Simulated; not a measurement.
**LiVO2: one candidate structure**

Aim: relax LiVO2 from this start, structure reported for this formula (R-3m, No. 166), and see where it ends.

Computed with an electronic-structure code (DFT PBE, scalar-relativistic, plane waves, PAW, unless a step's input says otherwise).

## (1) Starting point

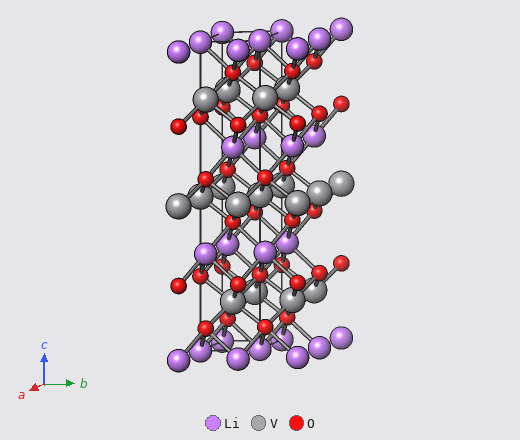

The starting structure, seen slightly off an axis (lithium purple, vanadium grey, oxygen red). 2×2×1 cells are drawn. Atoms on the faces are drawn again on the opposite ones. The cell drawn here is the conventional one.

Structure file:

```cif
data_structure
_symmetry_space_group_name_H-M 'R-3m:H'
_symmetry_Int_Tables_number 166
_cell_length_a 2.8373
_cell_length_b 2.8373
_cell_length_c 14.7734
_cell_angle_alpha 90.000
_cell_angle_beta 90.000
_cell_angle_gamma 120.000
_cell_volume 103.00
loop_
_atom_site_label
_atom_site_type_symbol
_atom_site_symmetry_multiplicity
_atom_site_Wyckoff_symbol
_atom_site_fract_x
_atom_site_fract_y
_atom_site_fract_z
_atom_site_occupancy
Li1 Li 3 a 0.00000 0.00000 0.00000 1
V1 V 3 b 0.66667 0.33333 0.83333 1
O1 O 6 c 0.33333 0.66667 0.90847 1
```

## (2) A first look at the start

Contents of input.yaml:

```yaml
crystal:
  lattice:
    - [1.4186513254, 0.8190587246, 4.92447]
    - [-1.4186513254, 0.8190587246, 4.92447]
    - [0.0, -1.6381174492, 4.92447]
  atoms:
    - { symbol: Li, position: [0.0, 0.0, 0.0] }
    - { symbol: V, position: [0.5, 0.5, 0.5], spin: 2.0 }
    - { symbol: O, position: [0.2418, 0.2418, 0.2418] }
    - { symbol: O, position: [0.7582, 0.7582, 0.7582] }
basis:
  ecutwfc: 420
kpoints:
  mp_grid: { grid: [6, 6, 6] }
hamiltonian:
  xc: pbe
scf:
  occupations: { method: gaussian, width: 0.1 }
  lower_state_search: "off"
output:
  forces: true
  stress: true
  eigenvalues: true
  populations: true
magnetization:
  spin_polarized: true
```

Run with:

```
$ dft run input.yaml --threads 1 --pin off --max-ram 2560MiB --backend cpu --events-out ev --progress --plain --runs-dir out
```

What it wrote, shortened:

```text
[...]
SCF converged after 23 iterations
Magnetization: 1.6074 μB (14.8037 up, 13.1963 down)
Absolute magnetization: 1.6175 μB (∫|ρ↑−ρ↓|, with the PAW one-centre terms)
Spin contamination: 0.0065 ħ² per cell (⟨S²⟩ above its minimum at these occupations)
Per-site moments (μB) at R_I (Å): [(0.000308496423302047, 0.8762139341925124), (1.1525877313561887, 0.8162367629468913), (0.042105151171036526, 0.8162367629468913), (0.042105151171036685, 0.8162367629468913)]
Free energy (F): -4255.785596 eV
[...]
E sigma→0 (E₀):  -4255.775599 eV
Entropy (-TS):   -0.019995 eV (-4.999 meV/atom)
Fermi energy:    12.473939 eV
[...]
--- Forces (eV/Å), atoms counted from 1 ---
  atom   1  Li     0.00000000     0.00000000     0.00000000
  atom   2  V     -0.00000000    -0.00000000    -0.00000000
  atom   3  O      0.00000000    -0.00000000     1.36571707
  atom   4  O      0.00000000     0.00000000    -1.36571707
[...]
--- Stress (GPa, compression-positive) ---
       11.362725       0.000000       0.000000
        0.000000      11.362725      -0.000000
        0.000000      -0.000000      11.435910
  P = ⅓ Tr σ = 11.3871 GPa (113.871 kbar)
--- Band table (eV; the first three rows and the last of 64) ---
  k-point 0 ↑: bands = ["-53.5111", "-33.9174", "-27.3865", "-27.1914", "-27.1914", "-8.7470", "-7.3206", "3.9794", "6.2055", "6.2055", "8.2743", "8.8150", "8.8150", "11.3972", "11.3972", "12.2385", "15.0670", "15.0670", "16.3639"]
[...]
--- Löwdin populations: 4 sites ---
  site symbol       q [e]    m [muB]
     0     Li      2.2634     0.0049
     1      V     11.8999     1.5100
     2      O      6.8460     0.0425
     3      O      6.8460     0.0425
  spilling = 0.005165 (of n_electrons = 28.000000)
```

Wall time 6.7 s (1 thread of Arm Neoverse V2, shared host); peak memory 0.31 GiB.

Site by site:

```
atom  moment in the atom's sphere (μB)  Löwdin electrons
 Li1                              0.00              2.26
  V2                              1.15             11.90
  O3                              0.04              6.85
  O4                              0.04              6.85
```

The probe gives pressure 11.4 GPa, largest force 1.37 eV/Å, gap on this mesh none (metal). Stress or forces are large, so a loose relaxation on a coarse mesh comes first.

## (3) Coarse relaxation

Edit input.yaml of step 2 so:

```diff
@@ -7,3 +7,3 @@
     - { symbol: Li, position: [0.0, 0.0, 0.0] }
-    - { symbol: V, position: [0.5, 0.5, 0.5], spin: 2.0 }
+    - { symbol: V, position: [0.5, 0.5, 0.5], spin: 1.27 }
     - { symbol: O, position: [0.2418, 0.2418, 0.2418] }
@@ -26 +26,6 @@
   spin_polarized: true
+relax:
+  adjacent_minimum: "off"
+  f_tol: 0.04
+  max_steps: 70
+  cell: { stress_tol: 0.4 }
```

Run with:

```
$ dft run input.yaml --threads 1 --pin off --max-ram 2560MiB --backend cpu --events-out ev --progress --plain --runs-dir out
```

What it wrote:

```text
Warning: RAYON_NUM_THREADS=1 ignored (pool sized by the plan → 1); use --threads N
basis.fft_grid_basis auto: the FFT boxes are laid along the combinations [[1, 0, -1], [0, 1, -1], [0, 0, 1]] of the cell's own vectors, 2.837, 2.837 and 5.190 Å long. The dense box has 20×20×36 points. Along the cell's own vectors, as sized, it would have 36×36×36, 3.24 times as many. Of the 12 symmetry operations that the crystal satisfies within crystal.symmetry.tolerance (time reversal apart; of a slab, those that keep its plane) the dense box along the cell's own vectors carries 12, and the one as laid loses 8 of those. basis.fft_grid_basis: typed keeps the cell's own vectors: state it where this run's energies or levels are differenced outside the engine with another run's, or held beside a run that keeps those vectors.
Engine: dft, aarch64-unknown-linux-gnu
Pseudopotentials: kind: paw
Pseudopotential: Li, paw, valence charge 3, recommended cutoff 420 eV (normal), Li.paw
Pseudopotential: V, paw, valence charge 13, recommended cutoff 420 eV (normal), V.paw
Pseudopotential: O, paw, valence charge 6, recommended cutoff 420 eV (normal), O.paw
Functional definition: PBE
  parameter kappa = 0.804
  parameter beta = 0.06672455060314922
  exchange = pbe_x(kappa = kappa, mu = beta*pi^2/3)
  correlation = pbe_c(beta = beta)
Crystal: 4 atoms, lattice volume = 34.332 Å³
Basis set: ecut = 420 eV, 671 PW (Γ), FFT grids on a1−a3, a2−a3, a3, exchange–correlation on 40×40×72 points (8 copies of the dense FFT grid, shifted against one another)
Bands: 19, of which v1, the nominal top of the filled ones, is band 14 counted from 1 (13 counted from 0)
Symmetry: 12 space group operations
Space group: R-3m (ITA 166), of the structure as read, at distance tolerance 3.3e-5 Å
Magnetic group: BNS 166.97 (UNI 1327), of the structure as read, at distance tolerance 3.3e-5 Å
k-points: 32 of 216
Non-local potential: Li, projectors of the file, l = 0: 3, l = 1: 2, l = 2: 1
Non-local potential: V, projectors of the file, l = 0: 3, l = 1: 2, l = 2: 3, l = 3: 1
Non-local potential: O, projectors of the file, l = 0: 2, l = 1: 2, l = 2: 1
PAW form: soft (Blöchl's): semilocal exchange-correlation on the pseudo side does not see the compensation charge
PAW one-centre angular grid: Li, 110 points (default); XC on 64 Gauss nodes
PAW one-centre angular grid: V, 590 points (default); XC on 64 Gauss nodes
PAW one-centre angular grid: O, 110 points (default); XC on 64 Gauss nodes
Initial density: superposition of atomic densities (chi_scale 0.1, normalization cell, long waves kept (reshape's long-wave potential 0.07 eV rms))
Starting moments: Σ|m| = 1.27 μB on 1 of 4 sites
Initial wavefunctions: pseudopotential atomic-orbital guess
Functional: x = pbe(κ = 0.804, μ = 0.2195149727645171), c = pbe(β = 0.06672455060314922)
SCF iter   1: F=—  HF=-4256.575744 eV  |F-HF|=—  |Δ(HF+E_count)|=         —  Δρ=6.73e-2 (↑6.73e-2 ↓6.53e-2)  dr2=7.03e0  dr2_m=4.29e-2  M=1.293 μB ∫|m|=1.308 μB  β_m=1.00  ethr=3.10e-3  ⟨swp⟩=4.7  Hψ=4743  notcnv=0
preconditioner: auto → Kerker (q_TF=auto, 2.637 Å⁻¹)  [metal: Δε(μ)=0.006 eV  Ē_g=10.311 eV  σ=0.100 eV  W_gap=0.04  n_scr=10 (ndim 8)  ℏωp=26.9 eV  f_vac=0.000  D(μ)=4.32/eV (n_scr^D=60)]
spin=Collinear: Kerker preconditioning applied to the charge; magnetization (m = ρ↑ − ρ↓) channel mixes plain (no charge-response kernel on spin).
SCF iter   2: F=—  HF=-4255.825151 eV  |F-HF|=—  |Δ(HF+E_count)|=   7.51e-1  Δρ=2.41e-2 (↑2.41e-2 ↓1.76e-2)  dr2=7.89e-1  dr2_m=1.04e-2  M=1.377 μB ∫|m|=1.386 μB  β_m=1.00  ethr=3.10e-3  ⟨swp⟩=2.5  Hψ=2841  notcnv=0  defer=25
SCF iter   3: F=—  HF=-4255.792421 eV  |F-HF|=—  |Δ(HF+E_count)|=   3.27e-2  Δρ=1.68e-2 (↑1.68e-2 ↓1.22e-2)  dr2=4.21e-1  dr2_m=6.18e-3  M=1.467 μB ∫|m|=1.475 μB  β_m=1.00  ethr=2.82e-3  ⟨swp⟩=2.0  Hψ=1794  notcnv=0  defer=25
SCF iter   4: F=—  HF=-4255.770047 eV  |F-HF|=—  |Δ(HF+E_count)|=   2.24e-2  Δρ=8.89e-3 (↑8.89e-3 ↓6.04e-3)  dr2=5.65e-2  dr2_m=1.53e-3  M=1.455 μB ∫|m|=1.465 μB  β_m=0.30  ethr=1.50e-3  ⟨swp⟩=2.0  Hψ=1934  notcnv=0  defer=25
SCF iter   5: F=—  HF=-4255.777973 eV  |F-HF|=—  |Δ(HF+E_count)|=   7.93e-3  Δρ=2.81e-3 (↑2.81e-3 ↓2.39e-3)  dr2=2.25e-2  dr2_m=5.50e-4  M=1.493 μB ∫|m|=1.502 μB  β_m=1.00  ethr=2.02e-4  ⟨swp⟩=2.7  Hψ=2559  notcnv=0  defer=25
SCF iter   6: F=—  HF=-4255.778892 eV  |F-HF|=—  |Δ(HF+E_count)|=   9.19e-4  Δρ=2.42e-3 (↑2.42e-3 ↓1.97e-3)  dr2=5.04e-3  dr2_m=2.95e-4  M=1.513 μB ∫|m|=1.522 μB  β_m=1.00  ethr=8.05e-5  ⟨swp⟩=2.2  Hψ=1825  notcnv=0  defer=25
SCF iter   7: F=—  HF=-4255.781289 eV  |F-HF|=—  |Δ(HF+E_count)|=   2.40e-3  Δρ=1.27e-3 (↑1.27e-3 ↓8.60e-4)  dr2=6.89e-4  dr2_m=1.11e-4  M=1.521 μB ∫|m|=1.531 μB  β_m=1.00  ethr=1.80e-5  ⟨swp⟩=2.0  Hψ=2227  notcnv=0  defer=25
SCF iter   8: F=—  HF=-4255.783133 eV  |F-HF|=—  |Δ(HF+E_count)|=   1.84e-3  Δρ=1.07e-3 (↑1.07e-3 ↓5.15e-4)  dr2=3.16e-4  dr2_m=1.12e-4  M=1.533 μB ∫|m|=1.542 μB  β_m=1.00  ethr=2.46e-6  ⟨swp⟩=2.0  Hψ=2074  notcnv=0  defer=25
SCF iter   9: F=—  HF=-4255.783751 eV  |F-HF|=—  |Δ(HF+E_count)|=   6.17e-4  Δρ=8.51e-4 (↑8.51e-4 ↓4.34e-4)  dr2=1.58e-4  dr2_m=1.05e-4  M=1.544 μB ∫|m|=1.554 μB  β_m=1.00  ethr=1.13e-6  ⟨swp⟩=2.0  Hψ=1935  notcnv=0  defer=25
SCF iter  10: F=—  HF=-4255.784303 eV  |F-HF|=—  |Δ(HF+E_count)|=   5.53e-4  Δρ=4.24e-4 (↑4.24e-4 ↓4.15e-4)  dr2=1.36e-5  dr2_m=4.60e-5  M=1.552 μB ∫|m|=1.562 μB  β_m=0.30  ethr=5.66e-7  ⟨swp⟩=2.1  Hψ=1722  notcnv=0  defer=25
Mixer restart at iter 10: flushing history
spin-set hold released at iteration 10 (site moments contracting): the magnetisation degrees of freedom join the quasi-Newton model from the next iteration; the mixer history was flushed
SCF iter  11: F=—  HF=-4255.784778 eV  |F-HF|=—  |Δ(HF+E_count)|=   4.74e-4  Δρ=5.40e-4 (↑5.40e-4 ↓5.21e-4)  dr2=9.99e-6  dr2_m=8.22e-5  M=1.558 μB ∫|m|=1.567 μB  β_m=0.48  ethr=4.87e-8  ⟨swp⟩=2.1  Hψ=2085  notcnv=0  defer=25
SCF iter  12: F=—  HF=-4255.785426 eV  |F-HF|=—  |Δ(HF+E_count)|=   6.49e-4  Δρ=6.34e-4 (↑6.34e-4 ↓5.90e-4)  dr2=3.53e-6  dr2_m=1.16e-4  M=1.577 μB ∫|m|=1.587 μB  β_m=0.71  ethr=3.57e-8  ⟨swp⟩=2.0  Hψ=2118  notcnv=0  defer=25
SCF iter  13: F=—  HF=-4255.785576 eV  |F-HF|=—  |Δ(HF+E_count)|=   1.50e-4  Δρ=1.44e-4 (↑1.22e-4 ↓1.44e-4)  dr2=3.66e-6  dr2_m=4.44e-6  M=1.601 μB ∫|m|=1.611 μB  β_m=0.81  ethr=1.26e-8  ⟨swp⟩=2.7  Hψ=2199  notcnv=0  defer=25
SCF iter  14: F=—  HF=-4255.785596 eV  |F-HF|=—  |Δ(HF+E_count)|=   2.03e-5  Δρ=8.59e-5 (↑8.59e-5 ↓2.88e-5)  dr2=3.59e-6  dr2_m=3.40e-7  M=1.607 μB ∫|m|=1.617 μB  β_m=0.73  ethr=1.26e-8  ⟨swp⟩=2.0  Hψ=2043  notcnv=0  defer=25
SCF iter  15: F=—  HF=-4255.785596 eV  |F-HF|=—  |Δ(HF+E_count)|=   3.39e-7  Δρ=2.91e-5 (↑2.14e-5 ↓2.91e-5)  dr2=4.05e-7  dr2_m=1.06e-7  M=1.607 μB ∫|m|=1.617 μB  β_m=0.81  ethr=1.26e-8  ⟨swp⟩=2.3  Hψ=1779  notcnv=0  defer=25
iter 16 did not close the SCF: its close was put off for a magnetic moment that had not settled (scf_convergence_deferred on its scf_iter line)
SCF iter  16: F=-4255.785596 eV  HF=-4255.785596 eV  |F-HF|=1.61e-8  |Δ(HF+E_count)|=   1.10e-7  Δρ=1.19e-5 (↑7.29e-6 ↓1.19e-5)  dr2=7.16e-8  dr2_m=1.37e-8  M=1.607 μB ∫|m|=1.617 μB  β_m=0.87  ethr=3.57e-10  ⟨swp⟩=4.3  Hψ=4512  notcnv=0
SCF iter  17: F=-4255.785596 eV  HF=-4255.785596 eV  |F-HF|=9.07e-9  |Δ(HF+E_count)|=   1.81e-8  Δρ=3.70e-6 (↑3.70e-6 ↓2.07e-6)  dr2=1.34e-8  dr2_m=8.69e-10  M=1.607 μB ∫|m|=1.618 μB  ethr=2.56e-10  ⟨swp⟩=1.7  Hψ=3927  notcnv=0
SCF 1 converged in 17 iterations: F = -4255.785596 eV  dr2 = 1.34e-8
relax step   1: F+E_penalty+E_count = -4255.78559622 eV  Δ(F+E_penalty+E_count) = +0.000e0 eV  max|allowed force component| = 1.366e0 eV/Å  Δτ_max = 0.0000 Å  P = +11.388 GPa  Ω = 34.332 Å³  (17 SCF iters, dr2 threshold 1.00e-7 eV, accepted)
[... from here on, the SCF cycles and remarks between the steps are left out ...]
relax step   2: F+E_penalty+E_count = -4255.86778652 eV  Δ(F+E_penalty+E_count) = -8.219e-2 eV  max|allowed force component| = 5.037e-1 eV/Å  Δτ_max = 0.0313 Å  P = +4.496 GPa  Ω = 34.871 Å³  energy of the carried Pulay correction = -2.430e-3 eV  (9 SCF iters, dr2 threshold 4.00e-7 eV, accepted)
relax step   3: F+E_penalty+E_count = -4255.88147806 eV  Δ(F+E_penalty+E_count) = -1.369e-2 eV  max|allowed force component| = 9.687e-3 eV/Å  Δτ_max = 0.0174 Å  P = +0.779 GPa  Ω = 35.271 Å³  energy of the carried Pulay correction = -4.206e-3 eV  (9 SCF iters, dr2 threshold 4.00e-7 eV, accepted)
relax step   4: F+E_penalty+E_count = -4255.88245147 eV  Δ(F+E_penalty+E_count) = -9.734e-4 eV  max|allowed force component| = 5.640e-2 eV/Å  Δτ_max = 0.0003 Å  P = +0.813 GPa  Ω = 35.397 Å³  energy of the carried Pulay correction = -4.764e-3 eV  (8 SCF iters, dr2 threshold 4.00e-7 eV, accepted)
relax step   5: F+E_penalty+E_count = -4255.88371593 eV  Δ(F+E_penalty+E_count) = -1.264e-3 eV  max|allowed force component| = 5.842e-2 eV/Å  Δτ_max = 0.0024 Å  P = +0.435 GPa  Ω = 35.558 Å³  energy of the carried Pulay correction = -5.472e-3 eV  (6 SCF iters, dr2 threshold 4.00e-7 eV, accepted)
relax step   6: F+E_penalty+E_count = -4255.88297075 eV  Δ(F+E_penalty+E_count) = +7.452e-4 eV  max|allowed force component| = 3.403e-3 eV/Å  Δτ_max = 0.0082 Å  P = -0.339 GPa  Ω = 35.871 Å³  energy of the carried Pulay correction = -6.839e-3 eV  (6 SCF iters, dr2 threshold 4.00e-7 eV, accepted)
relax step   7: F+E_penalty+E_count = -4255.88355641 eV  Δ(F+E_penalty+E_count) = -5.857e-4 eV  max|allowed force component| = 6.349e-4 eV/Å  Δτ_max = 0.0018 Å  P = -0.012 GPa  Ω = 35.772 Å³  energy of the carried Pulay correction = -6.405e-3 eV  (4 SCF iters, dr2 threshold 4.00e-7 eV, accepted)
relax step   8: F+E_penalty+E_count = -4255.89176614 eV  Δ(F+E_penalty+E_count) = -8.210e-3 eV  max|allowed force component| = 7.844e-4 eV/Å  Δτ_max = 0.0000 Å  P = +0.368 GPa  Ω = 35.772 Å³  stress off target by 4.47e-1 GPa  SCF on the basis re-selected at this cell (its energy is not comparable with the rows above)  (6 SCF iters)
relax step   9: F+E_penalty+E_count = -4255.89145264 eV  Δ(F+E_penalty+E_count) = +3.135e-4 eV  max|allowed force component| = 7.140e-4 eV/Å  Δτ_max = 0.0017 Å  P = +0.020 GPa  Ω = 35.878 Å³  energy of the carried Pulay correction = -4.691e-4 eV  (4 SCF iters, dr2 threshold 4.00e-7 eV, accepted)
relax step  10: F+E_penalty+E_count = -4255.89205572 eV  Δ(F+E_penalty+E_count) = -6.031e-4 eV  max|allowed force component| = 7.642e-4 eV/Å  Δτ_max = 0.0000 Å  P = +0.029 GPa  Ω = 35.878 Å³  stress off target by 3.45e-2 GPa  SCF on the basis re-selected at this cell (its energy is not comparable with the rows above)  (5 SCF iters)
basis re-selected at this cell: Δ(F+E_penalty+E_count) = -6.031e-4 eV, ΔP = +0.009 GPa vs the last step (what re-selecting the basis moved, of the pressure what is left beyond the Pulay correction that the steps carried, after the strain that the cell walked since its last selection, with what the two solves' SCF thresholds leave and, on support functions, any second-order correction that the steps lacked; it is no measure of the basis error at this ecutwfc). This SCF's stress stands 3.45e-2 GPa from its target on what of the cell is left free (relax.cell.stress_tol is 4.00e-1 GPa) and its largest allowed force component is 7.64e-4 eV/Å (relax.f_tol is 4.00e-2 eV/Å): within both
SCF converged after 5 iterations
Magnetization: 1.9362 μB (14.9681 up, 13.0319 down)
Absolute magnetization: 1.9528 μB (∫|ρ↑−ρ↓|, with the PAW one-centre terms)
Spin contamination: 0.0095 ħ² per cell (⟨S²⟩ above its minimum at these occupations)
Per-site moments (μB) at R_I (Å): [(-0.0006365700499521203, 0.8780287927214242), (1.4217641487000667, 0.8375872765201163), (0.0409749511406805, 0.837587276520117), (0.04097495114068064, 0.8375872765201163)]
Free energy (F): -4255.892056 eV
Harris-Foulkes:  -4255.892056 eV  (|F-HF|=8.54e-9)
Internal energy: -4255.875557 eV  (E = F + TS)
E sigma→0 (E₀):  -4255.883806 eV
Entropy (-TS):   -0.016499 eV (-4.125 meV/atom)
Fermi energy:    11.493661 eV
--- Per-component energies (eV) ---
  E_band       = -278.551450
  E_kinetic    = 709.840033
  E_local      = -2052.047636  (includes V_loc(G=0)·N_el)
  E_nonlocal   = 17.862990
  E_hartree    = 848.244255
  E_xc         = -289.746215
  E_vxc        = -368.851706  (∫ρ·V_xc dr)
  E_paw        = -1450.313201  (= ΣΔE_a)
  E_vpaw       = -281.850435  (= ΣTr[D̂ρ^β])
  E_aug_tail   = 0.005102  (compensation charges beyond the density's cutoff)
  E_ewald      = -2039.720885
  E_smearing   = -0.016499  (= −TS)
  E_closure    = 0.000000  (closes the sum)
  Σ components = -4255.892056   (vs F -4255.892056, Δ=0.00e0)
--- Forces (eV/Å), atoms counted from 1 ---
  atom   1  Li     0.00000000     0.00000000     0.00000000
  atom   2  V     -0.00000000     0.00000000    -0.00000000
  atom   3  O      0.00000000    -0.00000000    -0.00076421
  atom   4  O     -0.00000000     0.00000000     0.00076421
  max |Σ_I F_I| component: 1.04e-30 eV/Å
--- Stress (GPa, compression-positive) ---
        0.034469       0.000000       0.000000
        0.000000       0.034469       0.000000
        0.000000       0.000000       0.019460
  P = ⅓ Tr σ = 0.0295 GPa (0.295 kbar)
--- Band table (eV; the first three rows and the last of 64) ---
  k-point 0 ↑: bands = ["-54.4417", "-34.4146", "-28.3196", "-28.1278", "-28.1278", "-9.0601", "-7.7911", "3.6274", "5.8474", "5.8474", "7.8743", "8.2139", "8.2139", "10.4637", "10.4637", "11.1947", "13.8794", "13.8794", "15.2472"]
  k-point 1 ↑: bands = ["-54.4290", "-34.4081", "-28.2986", "-28.2262", "-28.1488", "-8.7758", "-7.8024", "4.0427", "5.3037", "5.9683", "6.8378", "7.7180", "7.9518", "10.5007", "10.9504", "11.3644", "13.4900", "13.8626", "16.3542"]
  k-point 2 ↑: bands = ["-54.4034", "-34.3950", "-28.4198", "-28.2554", "-28.1904", "-8.2321", "-7.7564", "4.4128", "4.9435", "5.3111", "5.9660", "7.1819", "7.3572", "10.2268", "11.4875", "11.7940", "13.7029", "13.9421", "18.3145"]
  k-point 31 ↓: bands = ["-52.6807", "-34.4166", "-26.6162", "-26.3730", "-26.3730", "-8.7796", "-7.9123", "5.0719", "6.2194", "6.2194", "6.4388", "8.1956", "8.1956", "12.5175", "12.5175", "12.9060", "14.6066", "14.6066", "16.8343"]
--- Relaxed structure (8 steps of the walk, 8 accepted, 2 SCFs on fresh bases) ---
  F+E_penalty+E_count = -4255.89205572 eV   max|allowed force component| = 7.642e-4 eV/Å   (the final SCF, on the basis selected at the relaxed cell)
  cell:  # Å, volume = 35.8781 Å³
    - [1.4499045731526625, 0.837102795608959, 4.9267483245095605]
    - [-1.4499045731526625, 0.837102795608959, 4.9267483245095605]
    - [9.573897278363094e-34, -1.674205591217918, 4.9267483245095605]
  atoms:
    - { symbol: Li, position: [2.752078326412574e-21, 2.7520783264125178e-21, 2.7520783264125588e-21] }
    - { symbol: V, position: [0.49999999999999994, 0.49999999999999994, 0.49999999999999994] }
    - { symbol: O, position: [0.2444003920788282, 0.2444003920788282, 0.2444003920788282] }
    - { symbol: O, position: [0.7555996079211719, 0.7555996079211719, 0.7555996079211719] }
--- Löwdin populations: 4 sites ---
  site symbol       q [e]    m [muB]
     0     Li      2.2656     0.0041
     1      V     11.8539     1.8437
     2      O      6.8665     0.0398
     3      O      6.8665     0.0398
  spilling = 0.005267 (of n_electrons = 28.000000)
```

It took 32 s on 1 thread of Arm Neoverse V2, shared host; peak memory 0.33 GiB.

Relaxation path:

| step | E - E(step 1) (eV/cell) | largest force component (eV/Å) | pressure (GPa) | volume (Å³) |
| --- | --- | --- | --- | --- |
| 1 | 0.0000 | 1.3657 | 11.39 | 34.33 |
| 2 | -0.0822 | 0.5037 | 4.50 | 34.87 |
| 3 | -0.0959 | 0.0097 | 0.78 | 35.27 |
| 4 | -0.0969 | 0.0564 | 0.81 | 35.40 |
| 5 | -0.0981 | 0.0584 | 0.43 | 35.56 |
| 6 | -0.0974 | 0.0034 | -0.34 | 35.87 |
| 7 | -0.0980 | 0.0006 | -0.01 | 35.77 |
| 8 | -0.1062 | 0.0008 | 0.37 | 35.77 |
| 9 | -0.1059 | 0.0007 | 0.02 | 35.88 |
| 10 | -0.1065 | 0.0008 | 0.03 | 35.88 |

Step 1 is the start. Steps 8, 10 each repeat the geometry before them on a plane-wave basis chosen anew, so the energy can jump there without any move.

Lengths and angles in the start's conventional setting:

|  | before | after | change |
| --- | --- | --- | --- |
| a (Å) | 2.837 | 2.900 | +2.2 % |
| b (Å) | 2.837 | 2.900 | +2.2 % |
| c (Å) | 14.773 | 14.780 | 0.0 % |
| volume (Å³/atom) | 8.58 | 8.97 | +4.5 % |
| shortest distance (Å) | 1.979 | 2.031 | +2.6 % |
| space group (0.01 Å) | R-3m | R-3m | same |

Forces and stress were held to the start's 12 operations: a distortion of lower symmetry was not tested.

By site:

```
atom  moment in the atom's sphere (μB)  Löwdin electrons
 Li1                              0.00              2.27
  V2                              1.42             11.85
  O3                              0.04              6.87
  O4                              0.04              6.87
```

(Part 1 of 2 ends here.)
